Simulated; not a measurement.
**C₂H₃AlFN: a short trajectory**

Aim: follow C₂H₃AlFN for 30 steps with a Nosé-Hoover thermostat (300 K) and see how far bonds stretch and how energy moves between motion and potential.

The runs use an electronic-structure code, Gaussian basis; revPBE/def2-SVP with D4 dispersion.

### Step 1. The relaxed structure

An earlier PBE0-D4/def2-TZVP relaxation fixed the geometry.

SMILES `N=[C]1[AlH][CH]1F`, 8 atoms, charge 0, spin multiplicity 1.

Atoms are counted from 1 here; the program's logs count them from 0.

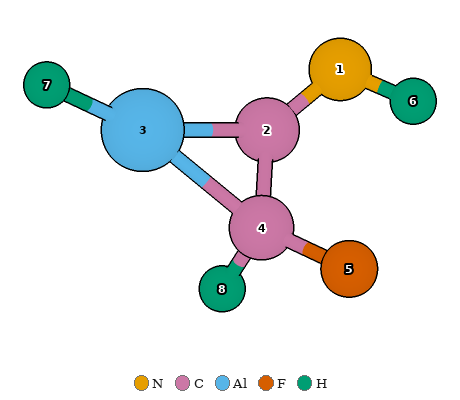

The geometry (nitrogen amber, carbon pink, aluminium blue, fluorine orange, hydrogen teal); atoms are numbered from 1 in the order of the file.

### Step 2. Dynamics

Input file in.yaml:

```yaml
crystal:
  periodic: [false, false, false]
  atoms:
    - {symbol: N, position_ang: [-1.107903, 0.304522, 1.477807]}
    - {symbol: C, position_ang: [-0.347986, -0.234145, 0.625482]}
    - {symbol: Al, position_ang: [1.526946, -0.365118, 0.169612]}
    - {symbol: C, position_ang: [-0.139538, -0.085167, -0.843071]}
    - {symbol: F, position_ang: [-0.825921, 0.847387, -1.572326]}
    - {symbol: H, position_ang: [-1.842121, 0.863211, 1.028324]}
    - {symbol: H, position_ang: [3.096177, -0.300958, 0.351100]}
    - {symbol: H, position_ang: [-0.267553, -1.086733, -1.292625]}
basis:
  gaussian: {orbitals: def2-SVP}
hamiltonian: {xc: {name: revPBE}, dispersion: d4}
md: {timestep: 1 fs, n_steps: 30, ensemble: nvt_nose_hoover, temperature: 300, initial_velocities: maxwell_boltzmann, seed: 371}
```

Run with:

```console
> dft run in.yaml --threads 2 --pin off --events-out ev --progress --plain --max-ram 4352MiB
```

Standard output (excerpt; [...] marks lines left out):

```text
Functional definition: revPBE
  name "revPBE"
  cite "Zhang & Yang, Phys. Rev. Lett. 80, 890 (1998) doi:10.1103/PhysRevLett.80.890"
  cite "Perdew, Burke & Ernzerhof, Phys. Rev. Lett. 77, 3865 (1996) doi:10.1103/PhysRevLett.77.3865"
[...]
1003 factors; their error is unknown
[...]
mean field -12913.35639941 eV, -474.5570946909 hartree, gradient 5.1e-5 eV, S^2 0.000000; 0 other end points of the search recorded, 0 dependent functions left out
[...]
reference -12913.35644428 eV, -474.5570963398 hartree; 22, 22 occupied and 67, 67 virtual orbitals, 1003 factors
md step     0: t =     0.00 fs  T =   300.0 K  F+E_penalty+E_count = -12913.83851623 eV  E_kin = 0.232668 eV  conserved = -12913.60584823 eV  (31 SCF iters)
[...]
md step     7: t =     7.00 fs  T =   110.7 K  F+E_penalty+E_count = -12913.68628353 eV  E_kin = 0.085879 eV  conserved = -12913.60054892 eV  (33 SCF iters, 3 dispersion substeps)
[...]
md step    14: t =    14.00 fs  T =    97.4 K  F+E_penalty+E_count = -12913.67278084 eV  E_kin = 0.075507 eV  conserved = -12913.59796937 eV  (33 SCF iters, 3 dispersion substeps)
[...]
md step    21: t =    21.00 fs  T =   215.0 K  F+E_penalty+E_count = -12913.76601850 eV  E_kin = 0.166766 eV  conserved = -12913.60147475 eV  (33 SCF iters, 3 dispersion substeps)
[...]
md step    28: t =    28.00 fs  T =   279.4 K  F+E_penalty+E_count = -12913.81777337 eV  E_kin = 0.216720 eV  conserved = -12913.60580919 eV  (33 SCF iters, 3 dispersion substeps)
[...]
md step    29: t =    29.00 fs  T =   227.8 K  F+E_penalty+E_count = -12913.77449049 eV  E_kin = 0.176695 eV  conserved = -12913.60295756 eV  (33 SCF iters, 3 dispersion substeps)
[...]
md step    30: t =    30.00 fs  T =   154.5 K  F+E_penalty+E_count = -12913.71490871 eV  E_kin = 0.119835 eV  conserved = -12913.60054992 eV  (32 SCF iters, 3 dispersion substeps)
Total energy: -12913.71495346 eV, -474.5702713093 hartree
Atom 0 at    -1.108960     0.316835     1.487697 Å, force     0.540330    -0.633431     0.587313 eV/Å
Atom 1 at    -0.401257    -0.259042     0.590953 Å, force     0.012917     0.449849     1.457394 eV/Å
Atom 2 at     1.573638    -0.374085     0.181307 Å, force    -1.099398    -0.125501    -0.214714 eV/Å
Atom 3 at    -0.193562    -0.084320    -0.829104 Å, force     1.017537    -2.012074    -1.513185 eV/Å
Atom 4 at    -0.823139     0.859935    -1.586563 Å, force    -0.452768     0.200022    -0.172288 eV/Å
Atom 5 at    -1.846765     0.913998     1.111643 Å, force    -0.466451     0.475935    -0.423163 eV/Å
Atom 6 at     3.136091    -0.124824     0.297623 Å, force     0.208039     0.060320     0.050141 eV/Å
Atom 7 at    -0.311883    -1.194643    -1.259604 Å, force     0.239793     1.584880     0.228502 eV/Å
Dipole moment:     0.401987    -0.124906    -0.223169 e Å
```

It took 52 s on 2 threads of Intel Xeon Platinum 8375C at 2.90GHz, shared host.

### Step 3. The trajectory

Every 2 steps, with energies from the start:

| time (fs) | T (K) | potential (meV) | conserved (meV) | C4–H8 (Å) |
| --- | --- | --- | --- | --- |
| 0.0 | 300 | 0.0 | 0.00 | 1.105 |
| 2.0 | 216 | 71.3 | 6.50 | 1.056 |
| 4.0 | 241 | 47.3 | 1.40 | 1.098 |
| 6.0 | 177 | 99.1 | 3.36 | 1.177 |
| 8.0 | 71 | 184.7 | 6.54 | 1.213 |
| 10.0 | 128 | 137.5 | 3.79 | 1.178 |
| 12.0 | 167 | 104.8 | 0.87 | 1.099 |
| 14.0 | 97 | 165.7 | 7.88 | 1.056 |
| 16.0 | 219 | 64.5 | 0.48 | 1.105 |
| 18.0 | 202 | 81.5 | 3.95 | 1.181 |
| 20.0 | 172 | 107.5 | 6.06 | 1.205 |
| 22.0 | 266 | 31.1 | 2.04 | 1.157 |
| 24.0 | 244 | 49.5 | 2.73 | 1.078 |
| 26.0 | 212 | 78.3 | 5.91 | 1.056 |
| 28.0 | 279 | 20.7 | 0.04 | 1.124 |
| 30.0 | 155 | 123.6 | 5.30 | 1.197 |

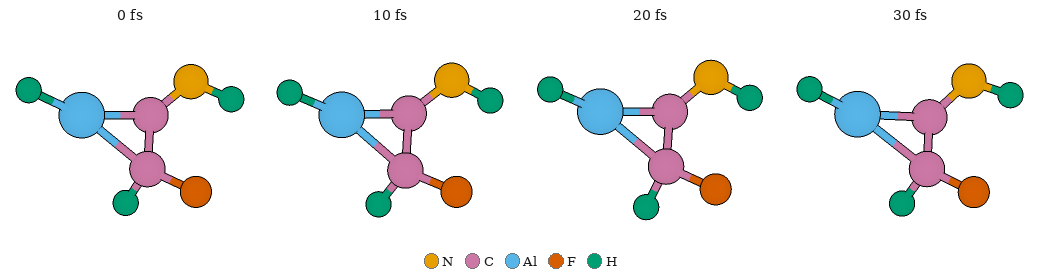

Four frames; sticks are those of the first frame.

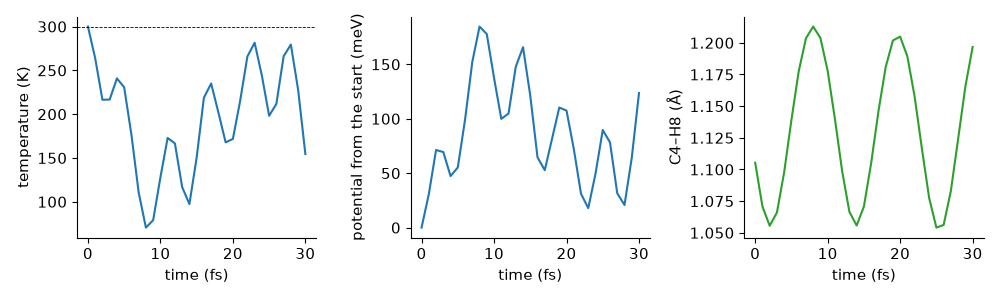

Temperature (the set value dashed), potential energy and the bond that swings most.

Positions (Å) and forces (eV/Å) at 30.0 fs:

```xyz
8

N    -1.109    0.317    1.488    0.540   -0.633    0.587
C    -0.401   -0.259    0.591    0.013    0.450    1.457
Al    1.574   -0.374    0.181   -1.099   -0.126   -0.215
C    -0.194   -0.084   -0.829    1.018   -2.012   -1.513
F    -0.823    0.860   -1.587   -0.453    0.200   -0.172
H    -1.847    0.914    1.112   -0.466    0.476   -0.423
H     3.136   -0.125    0.298    0.208    0.060    0.050
H    -0.312   -1.195   -1.260    0.240    1.585    0.229
```

### Step 4. Outcome

| quantity | value |
| --- | --- |
| length | 30 steps of 1.0 fs |
| temperature, first and last frame | 300, 155 K |
| temperature, second half | mean 218 K, from 150 to 282 K |
| swing of the potential | 185 meV |
| largest change of the conserved energy | 7.88 meV |
| range of C4–H8 | 1.054 to 1.213 Å |

**Reading.** The temperature starts at 300 K and ranges from 71 to 300 K; in so small a system it swings widely. The conserved energy moves by 7.88 meV, 4.3 % of the potential's swing. C4–H8 swings most, by 0.16 Å; no bond breaks. A run of 30 fs gives no averages.
